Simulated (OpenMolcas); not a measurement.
## Multiconfigurational calculation for V⁴⁺

- system: V⁴⁺, among 4 point charges of −1 e at 2.12 Å, square (D4h), whose field is part of the energies.
- method: state-averaged SS-CASPT2, IPEA shift 0.25, imaginary shift 0.1 hartree, closed shells 3s 3p correlated, active space 1 electron in the shell 3d, basis ANO-RCC-VDZP, DKH2 scalar Hamiltonian, spin-orbit coupling by RASSI with atomic mean-field integrals (OpenMolcas)

**Input file**
```
&GATEWAY
Coord
1

V 0.0 0.0 0.0
Basis=ANO-RCC-VDZP
Group=XYZ
NoMove
AngMom=0.0 0.0 0.0
AMFI
XField
2 Angstrom 0
2.120000 0.000000 0.000000 -1.000000
0.000000 2.120000 0.000000 -1.000000
&SEWARD
&RASSCF
FileOrb=start.orb
Symmetry=1
Spin=2
nActEl=1 0 0
Inactive=3 6
Ras2=5 0
CIRoot=5 5 1
SDav=5
CIMx=300
Iter=120 100
PrWF=0.3
OrbListing=Nothing
MaxOrb=0
>>> COPY $Project.JobIph JOB001
&RASSI
NrOfJobIphs=1 5
1 2 3 4 5
IphNames
JOB001
EJob
SpinOrbit
DIPRint=1.0
SOCoupling=1000.0
Subsets=2
Property=9
'ANGMOM' 1 'ANGMOM' 2 'ANGMOM' 3 'MLTPL  1' 1 'MLTPL  1' 2 'MLTPL  1' 3
'AMFI' 1 'AMFI' 2 'AMFI' 3
SOProperty=3
'ANGMOM' 1 'ANGMOM' 2 'ANGMOM' 3
>>> COPY JOB001 $Project.JobIph
&CASPT2
Multistate=5 1 2 3 4 5
NoMult
Frozen=2 3
IPEA=0.25
Imaginary=0.1
MaxIter=60
WThr=0.0 0.3 0.05
PrWF=0.5
NoMix
```

The file start.orb holds starting orbitals from an earlier step. A driver script formed the levels outside the program, from RASSI's spin-orbit matrix and the CASPT2 energies (for multi-state variants, the effective Hamiltonian), averaged over the components of each term or state. The log and the time are those of the CASPT2 step.

Run as:
```bash
OMP_NUM_THREADS=1 MOLCAS_MEM=1689 MOLCAS_PROJECT=a pymolcas a.inp > a.log  # once for each step of the input, in one work folder
```

**The program's output (extracts)**
```
--- CASPT2 ---
Orbital specifications:
      -----------------------

      Symmetry species                           1   2
                                                ag  au
      Frozen orbitals                            2   3
      Inactive orbitals                          1   3
      Active orbitals                            5   0
      Secondary orbitals                         7  13
      Deleted orbitals                           0   0
      Number of basis functions                 15  19
Type of calculation                        SS-CASPT2
      Fock operator                              state-specific
      IPEA shift                                 0.25
      Real shift                                 0.00
      Imaginary shift                            0.10
      The input orbitals will be transformed to quasi-canonical
Reference energy:        -948.6906024308
      E2 (Non-variational):      -0.1929889714
      Shift correction:          -0.0000664891
      E2 (Variational):          -0.1930554605
      Total energy:            -948.8836578913
      Residual norm:              0.0000002774
      Reference weight:           0.96639
      Contributions to the CASPT2 correlation energy
      Active & Virtual Only:         -0.0000000000
      One Inactive Excited:          -0.0365884529
      Two Inactive Excited:          -0.1564005185
Reference energy:        -948.6872160000
      E2 (Non-variational):      -0.1928637549
      Shift correction:          -0.0000662689
      E2 (Variational):          -0.1929300237
      Total energy:            -948.8801460237
      Residual norm:              0.0000002727
      Reference weight:           0.96645
      Contributions to the CASPT2 correlation energy
      Active & Virtual Only:          0.0000000000
      One Inactive Excited:          -0.0364634133
      Two Inactive Excited:          -0.1564003416
::    CASPT2 Root  1     Total energy:   -948.88365789
::    CASPT2 Root  2     Total energy:   -948.88014602
::    CASPT2 Root  3     Total energy:   -948.88014602
::    CASPT2 Root  4     Total energy:   -948.86435868
::    CASPT2 Root  5     Total energy:   -948.85732521
```

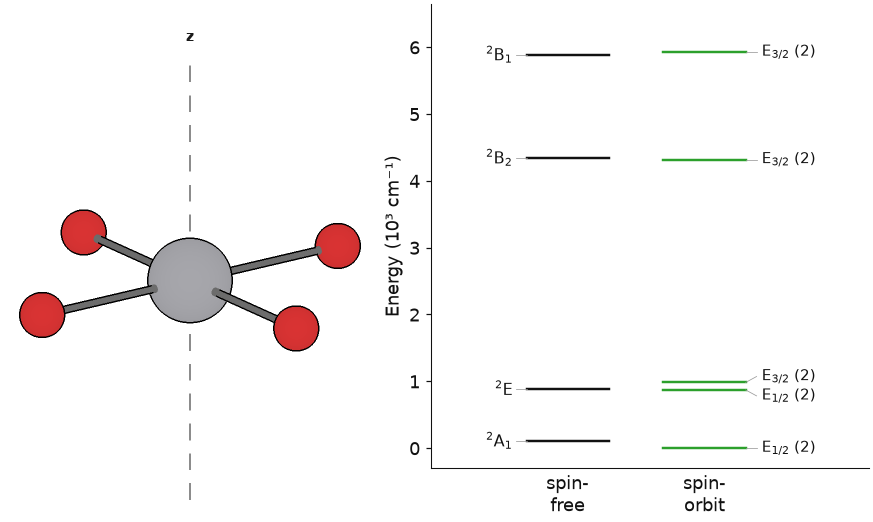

Fig. 1: V⁴⁺ (3d) among 4 point charges of −1 e at 2.12 Å, arranged as: square (D4h), with its levels. Labels give the representation in O, Td, D4 or D3 as the site allows (double group for half-integer spin) where it could be assigned and, in brackets, the degeneracy; spin-free states, where drawn, share the zero of the spin-orbit levels. The ground level is E₁/₂, a Kramers doublet, 100 % from states of spin multiplicity 2. Its principal g values are 0.13, 0.13 and 1.75, easy-axis. The next level lies at 871 cm⁻¹ (E₁/₂). The lowest spin-free state is ²A₁, from the free-ion D term; of the same spin there follow at 771 cm⁻¹ (²E), 4,240 cm⁻¹ (²B₂) and 5,780 cm⁻¹ (²B₁) above it.

**Key numbers**

| quantity | value |
| --- | --- |
| outcome | converged |
| energy of the lowest spin-free term | −948.88366 hartree |
| energy of the lowest spin-orbit level | −948.88415 hartree |
| CASPT2 correlation energy | −0.1931 hartree |
| largest spread among components of a term | 0.0 cm⁻¹ |
| lowest reference weight | 0.966 |
| hardware | 1 thread of Arm Neoverse V1, 24 GiB of memory available, shared host |
| wall time | 0.52 s |

**Remarks**

Caveats: point charges lack covalency, field too small at true ligand charges.
